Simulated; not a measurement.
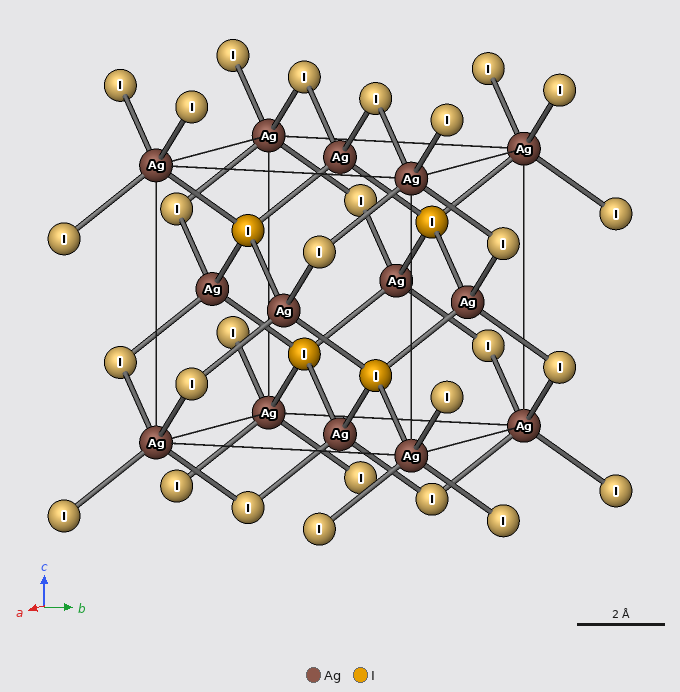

Figure 1. The structure (ball-and-stick view of the cell 4 times as large as that of the calculation, set on its symmetry axes, seen slightly off an axis; neighbours outside the cell are drawn fainter).

**Single-point calculation of AgI**

AgI (2 atoms in the cell), computed with DFT PBE, scalar-relativistic, plane waves, PAW, no spin polarisation.

The structure derives from an entry of the Crystallography Open Database.

## Input
```yaml
crystal:
  lattice:
    - [0.0, 3.23649942, 3.23649942]
    - [3.23649942, 0.0, 3.23649942]
    - [3.23649942, 3.23649942, 0.0]
  atoms:
    - { symbol: Ag, position: [0.0, 0.0, 0.0] }
    - { symbol: I, position: [0.75, 0.75, 0.75] }
basis:
  ecutwfc: 420
  ecutrho_ratio: 4
kpoints:
  mp_grid: { grid: [10, 10, 10] }
hamiltonian:
  xc: pbe
scf:
  occupations: { method: gaussian, width: 0.05 }
output:
  forces: true
  stress: true
  eigenvalues: true
```

Launch command:
```bash
dft run input.yaml --threads 4 --pin off --max-ram 9216MiB --backend cpu --events-out ev --progress --plain --runs-dir out
```

## Output
```
Engine: dft, x86_64-unknown-linux-gnu
Pseudopotentials: kind: paw
Pseudopotential: Ag, paw, valence charge 19, recommended cutoff 420 eV (normal), Ag.paw
Pseudopotential: I, paw, valence charge 17, recommended cutoff 420 eV (normal), I.paw
Functional definition: PBE
  parameter kappa = 0.804
  parameter beta = 0.06672455060314922
  exchange = pbe_x(kappa = kappa, mu = beta*pi^2/3)
  correlation = pbe_c(beta = beta)
Crystal: 2 atoms, lattice volume = 67.804 Å³
Basis set: ecut = 420 eV, 1363 PW (Γ), exchange–correlation on 64×64×64 points (8 copies of the dense FFT grid, shifted against one another)
Bands: 22, of which v1, the nominal top of the filled ones, is band 18 counted from 1 (17 counted from 0)
Symmetry: 24 space group operations
Space group: F-43m (ITA 216), of the structure as read, at distance tolerance 4.1e-5 Å
k-points: 47 of 1000 (time reversal used)
Non-local potential: Ag, projectors of the file, l = 0: 3, l = 1: 2, l = 2: 2, l = 3: 1
Non-local potential: I, projectors of the file, l = 0: 2, l = 1: 2, l = 2: 2, l = 3: 2
PAW form: soft (Blöchl's): semilocal exchange-correlation on the pseudo side does not see the compensation charge
PAW one-centre angular grid: Ag, 590 points (default); XC on 64 Gauss nodes
PAW one-centre angular grid: I, 590 points (default); XC on 64 Gauss nodes
Initial density: superposition of atomic densities (neutral atoms: chi_scale 0, normalization atom), corrected by the library's trained network
Initial wavefunctions: pseudopotential atomic-orbital guess
Functional: x = pbe(κ = 0.804, μ = 0.2195149727645171), c = pbe(β = 0.06672455060314922)
SCF iter   1: F=—  HF=-15103.974942 eV  |F-HF|=—  |Δ(HF+E_count)|=         —  Δρ=9.33e-4  dr2=1.10e-3  ethr=1.77e-3  ⟨swp⟩=6.3  Hψ=5127  notcnv=0
preconditioner: auto → none  [insulator: Δε(μ)=1.337 eV  Ē_g=9.689 eV  σ=0.050 eV  W_gap=1.00  n_scr=14 (ndim 8)  ℏωp=19.1 eV  f_vac=0.216  D(μ)=0.00/eV (n_scr^D=0)  ε∞_Penn≈4.9]
SCF iter   2: F=—  HF=-15103.975042 eV  |F-HF|=—  |Δ(HF+E_count)|=   9.96e-5  Δρ=6.82e-4  dr2=2.83e-4  ethr=3.05e-6  ⟨swp⟩=3.0  Hψ=2137  notcnv=0
SCF iter   3: F=—  HF=-15103.975067 eV  |F-HF|=—  |Δ(HF+E_count)|=   2.58e-5  Δρ=2.69e-4  dr2=4.30e-5  ethr=7.87e-7  ⟨swp⟩=2.0  Hψ=1833  notcnv=0
SCF iter   4: F=—  HF=-15103.975081 eV  |F-HF|=—  |Δ(HF+E_count)|=   1.37e-5  Δρ=1.24e-4  dr2=1.01e-5  ethr=1.19e-7  ⟨swp⟩=2.0  Hψ=1397  notcnv=0
SCF iter   5: F=—  HF=-15103.975096 eV  |F-HF|=—  |Δ(HF+E_count)|=   1.46e-5  Δρ=3.47e-5  dr2=7.20e-7  ethr=2.81e-8  ⟨swp⟩=2.0  Hψ=1457  notcnv=0
SCF iter   6: F=-15103.975097 eV  HF=-15103.975097 eV  |F-HF|=3.97e-8  |Δ(HF+E_count)|=   1.12e-6  Δρ=4.91e-6  dr2=1.83e-8  ethr=2.78e-10  ⟨swp⟩=4.6  Hψ=5226  notcnv=0
SCF 1 converged in 6 iterations: F = -15103.975097 eV  dr2 = 1.83e-8
  greatest PAW one-centre occupation: 1.000 electrons in one spin orbital (limit 2), on the Ag atom at site 0 (counted from 0), in its partial waves of l = 0
```

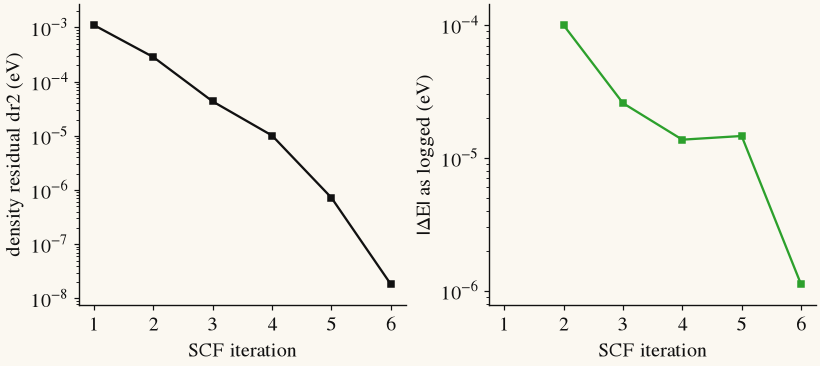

Figure 2. Convergence of the self-consistent field: density residual dr2 and size of the energy change against the SCF iteration. The residual falls at every step.

```
SCF converged after 6 iterations
Free energy (F): -15103.975097 eV
Harris-Foulkes:  -15103.975097 eV  (|F-HF|=3.97e-8)
Internal energy: -15103.975097 eV  (E = F + TS)
E sigma→0 (E₀):  -15103.975097 eV
Fermi energy:    7.627675 eV
--- Per-component energies (eV) ---
  E_band       = -775.794895
  E_kinetic    = 717.272337
  E_local      = -5487.949901  (includes V_loc(G=0)·N_el)
  E_nonlocal   = -8.114553
  E_hartree    = 2598.609935
  E_xc         = -311.757165
  E_vxc        = -361.896378  (∫ρ·V_xc dr)
  E_paw        = -8721.026686  (= ΣΔE_a)
  E_vpaw       = -832.326915  (= ΣTr[D̂ρ^β])
  E_aug_tail   = 0.000282  (compensation charges beyond the density's cutoff)
  E_ewald      = -3891.009348
  E_smearing   = -0.000000  (= −TS)
  E_closure    = -0.000000  (closes the sum)
  Σ components = -15103.975097   (vs F -15103.975097, Δ=0.00e0)
--- Forces (eV/Å), atoms counted from 1 ---
  atom   1  Ag    -0.00000000    -0.00000000    -0.00000000
  atom   2  I      0.00000000    -0.00000000     0.00000000
  max |Σ_I F_I| component: 1.50e-17 eV/Å
--- Stress (GPa, compression-positive) ---
        2.230690       0.000000      -0.000000
       -0.000000       2.230690       0.000000
       -0.000000       0.000000       2.230690
  P = ⅓ Tr σ = 2.2307 GPa (22.307 kbar)
--- Band table (eV; the first three rows and the last of 47) ---
  k-point 0: bands = ["-83.6378", "-47.1547", "-47.1547", "-47.1547", "-37.8998", "-37.8998", "-37.8998", "-37.8963", "-37.8963", "-5.9094", "2.6769", "2.6769", "2.6769", "3.8447", "3.8447", "6.9569", "6.9569", "6.9569", "8.2964", "12.7083", "12.7083", "12.7083"]
  k-point 1: bands = ["-83.6378", "-47.1547", "-47.1547", "-47.1547", "-37.8998", "-37.8998", "-37.8998", "-37.8963", "-37.8963", "-5.8823", "2.6609", "2.6949", "2.6949", "3.8420", "3.8420", "6.4614", "6.8832", "6.8832", "8.7497", "12.5438", "12.8255", "12.8255"]
  k-point 2: bands = ["-83.6378", "-47.1547", "-47.1547", "-47.1547", "-37.8999", "-37.8998", "-37.8998", "-37.8963", "-37.8963", "-5.8098", "2.6329", "2.7411", "2.7411", "3.8394", "3.8394", "5.6342", "6.6960", "6.6960", "9.3691", "12.4944", "13.0726", "13.0726"]
  k-point 46: bands = ["-83.6378", "-47.1548", "-47.1548", "-47.1547", "-37.9001", "-37.8999", "-37.8997", "-37.8963", "-37.8962", "-5.5102", "2.6716", "3.0104", "3.1854", "3.8021", "4.0826", "4.1413", "4.8144", "5.2865", "11.6200", "11.8537", "13.7752", "14.1954"]
```

## Results in brief

```tsv
quantity	value
outcome	converged
space group (tolerance 0.01 Å)	F-43m (216)
electrons treated	36
free energy	−15103.9751 eV
Fermi energy	7.628 eV
gap on the k-point mesh	1.34 eV
pressure	2.23 GPa
largest force (length of the vector)	under 0.001 eV/Å
hardware	4 threads of Intel Xeon @ 2.70GHz, 189 GiB of memory available, shared host
wall time	2.1 s (CPU time 6.8 s)
peak memory	0.45 GiB
```
